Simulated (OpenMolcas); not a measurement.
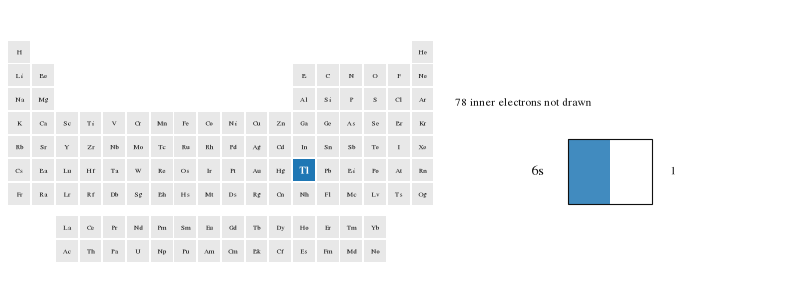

*Left, the place of thallium in the periodic table; right, the outer shells of the leading configuration of the lowest level: a box for each of the 2l + 1 orbitals, shaded by the share of the shell that is filled, with the electron count at the right.*

# Multiconfigurational calculation for Tl²⁺

Tl²⁺. Computed at this level: state-averaged SS-RASPT2, IPEA shift 0.15, real shift 0.3 hartree, closed shells 4f 5s 5p 5d correlated, active space 1 electron in the shells 6s 6p 6d; RAS3 6d with at most 1 electron, basis ANO-R2, X2C scalar Hamiltonian, spin-orbit coupling by RASSI with atomic mean-field integrals (OpenMolcas).

## Input file
```
&GATEWAY
Coord
1

Tl 0.0 0.0 0.0
Basis=ANO-R2
Group=XYZ
NoMove
AngMom=0.0 0.0 0.0
AMFI
&SEWARD
&RASSCF
FileOrb=start.orb
Symmetry=1
Spin=2
nActEl=1 0 0
Inactive=20 19
Ras2=1 3
CIRoot=1 1 1
SDav=1
CIMx=300
Iter=120 100
PrWF=0.3
OrbListing=Nothing
MaxOrb=0
Atom
>>> COPY $Project.JobIph JOBPRE
&RASSCF
FileOrb=start.orb
Symmetry=1
Spin=2
nActEl=1 0 1
Inactive=20 19
Ras2=1 3
Ras3=5 0
CIRoot=1 1 1
SDav=6
CIMx=300
Iter=120 100
PrWF=0.3
OrbListing=Nothing
MaxOrb=0
Thrs=2.0e-7 1.0e-1 5.0e-4
Atom
>>> COPY $Project.JobIph JOB001
&RASSCF
FileOrb=start.orb
Symmetry=2
Spin=2
nActEl=1 0 1
Inactive=20 19
Ras2=1 3
Ras3=5 0
CIRoot=3 3 1
SDav=3
CIMx=300
Iter=120 100
PrWF=0.3
OrbListing=Nothing
MaxOrb=0
Thrs=2.0e-7 1.0e-1 5.0e-4
Atom
>>> COPY $Project.JobIph JOB002
&RASSI
NrOfJobIphs=2 1 3
1
1 2 3
IphNames
JOB001
JOB002
EJob
SpinOrbit
DIPRint=1.0
SOCoupling=1000.0
Subsets=2
MEES
Property=10
'ANGMOM' 1 'ANGMOM' 2 'ANGMOM' 3 'MLTPL  1' 1 'MLTPL  1' 2 'MLTPL  1' 3
'AMFI' 1 'AMFI' 2 'AMFI' 3 'MLTPL  2' 6
SOProperty=3
'ANGMOM' 1 'ANGMOM' 2 'ANGMOM' 3
>>> COPY JOB001 $Project.JobIph
&CASPT2
Multistate=1 1
Frozen=14 9
IPEA=0.15
Shift=0.3
MaxIter=60
WThr=0.0 0.3 0.05
PrWF=0.5
NoMix
>>> COPY JOB002 $Project.JobIph
&CASPT2
Multistate=3 1 2 3
Frozen=14 9
IPEA=0.15
Shift=0.3
MaxIter=60
WThr=0.0 0.3 0.05
PrWF=0.5
NoMix
```

The file start.orb holds starting orbitals from an earlier step. A driver script formed the levels outside the program, from RASSI's spin-orbit matrix and the CASPT2 energies (for multi-state variants, the effective Hamiltonian), averaged over the components of each term or state. The log and the time are those of the CASPT2 step.

Hardware: 1 CPU thread, shared host.

Launched with:
```bash
OMP_NUM_THREADS=1 MOLCAS_MEM=2252 MOLCAS_PROJECT=a pymolcas a.inp > a.log  # once for each step of the input, in one work folder
```

## Output (extracts)
```
--- CASPT2 ---
Orbital specifications:
      -----------------------

      Symmetry species                           1   2
                                                ag  au
      Frozen orbitals                           14   9
      Inactive orbitals                          6  10
      Active orbitals                            6   3
      Secondary orbitals                        16  20
      Deleted orbitals                           0   0
      Number of basis functions                 42  42
Type of calculation                        SS-CASPT2
      Fock operator                              state-specific
      IPEA shift                                 0.15
      Real shift                                 0.30
      Imaginary shift                            0.00
      The input orbitals will be transformed to quasi-canonical
Reference energy:      -20242.9213693467
      E2 (Non-variational):      -0.6962452354
      Shift correction:          -0.0274147389
      E2 (Variational):          -0.7236599743
      Total energy:          -20243.6450293210
      Residual norm:              0.0000007514
      Reference weight:           0.91627
      Contributions to the CASPT2 correlation energy
      Active & Virtual Only:          0.0000000000
      One Inactive Excited:          -0.0608383643
      Two Inactive Excited:          -0.6354068711
::    CASPT2 Root  1     Total energy: -20243.64502932
--- CASPT2 ---
Orbital specifications:
      -----------------------

      Symmetry species                           1   2
                                                ag  au
      Frozen orbitals                           14   9
      Inactive orbitals                          6  10
      Active orbitals                            6   3
      Secondary orbitals                        16  20
      Deleted orbitals                           0   0
      Number of basis functions                 42  42
Type of calculation                        MS-CASPT2
      Fock operator                              state-specific
      IPEA shift                                 0.15
      Real shift                                 0.30
      Imaginary shift                            0.00
      The input orbitals will be transformed to quasi-canonical
Reference energy:      -20242.5951964089
      E2 (Non-variational):      -0.6751472098
      Shift correction:          -0.0261778308
      E2 (Variational):          -0.7013250407
      Total energy:          -20243.2965214496
      Residual norm:              0.0000003740
      Reference weight:           0.91974
      Contributions to the CASPT2 correlation energy
      Active & Virtual Only:         -0.0000000000
      One Inactive Excited:          -0.0396031275
      Two Inactive Excited:          -0.6355440823
Reference energy:      -20242.5951964089
      E2 (Non-variational):      -0.6751472098
      Shift correction:          -0.0261778308
      E2 (Variational):          -0.7013250407
      Total energy:          -20243.2965214496
      Residual norm:              0.0000003740
      Reference weight:           0.91974
      Contributions to the CASPT2 correlation energy
      Active & Virtual Only:         -0.0000000000
      One Inactive Excited:          -0.0396031275
      Two Inactive Excited:          -0.6355440823
::    CASPT2 Root  1     Total energy: -20243.29652145
::    CASPT2 Root  2     Total energy: -20243.29652145
::    CASPT2 Root  3     Total energy: -20243.29652145
::    MS-CASPT2 Root  1     Total energy: -20243.29652145
::    MS-CASPT2 Root  2     Total energy: -20243.29652145
::    MS-CASPT2 Root  3     Total energy: -20243.29652145
```

## Spin-orbit levels, grouped by J and assigned

| Configuration | Level | E (eV) | LS purity (%) | Landé g |
| --- | --- | --- | --- | --- |
| 6s | ²S₁/₂ | 0 | 100 | 2.002 |
| 6p | ²P°₁/₂ | 8.600 | 100 | 0.666 |
| 6p | ²P°₃/₂ | 9.925 | 100 | 1.334 |

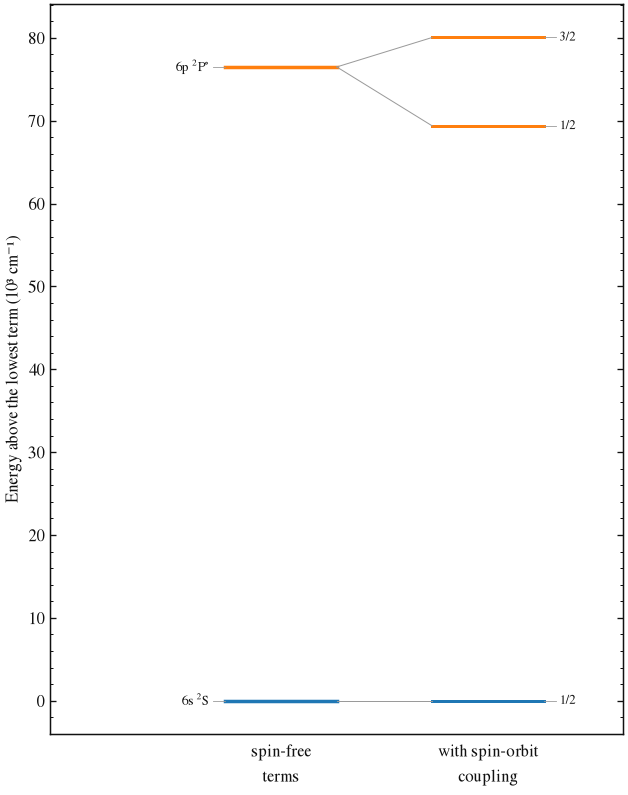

*Terms of Tl²⁺ (thallium, Z = 81) without and with spin-orbit coupling; numbers at the right are J.*

6s ²S (at 0) gives the one level J = 1/2; 6p ²P° (at 76,500 cm⁻¹) splits over 10,700 cm⁻¹ into J = 1/2, 3/2 from the bottom up (normal). The ground level lies 0 below the lowest term.

## Key numbers

```tsv
quantity	value
outcome	converged
lowest level	6s ²S₁/₂
first excited level	6p ²P°₁/₂, 69,368 cm⁻¹
energy of the lowest spin-free term	−20243.64503 hartree
energy of the lowest spin-orbit level	−20243.64503 hartree
CASPT2 correlation energy	−0.7237 hartree
largest spread among components of a term	0.0 cm⁻¹
lowest reference weight	0.916
wall time	3 s
```

## Notes

The run is of multi-state type; this report uses its single-state energies. To bear in mind: extra active shells serve correlation only, their own levels not computed; spin-orbit splittings of 6p ions too small.
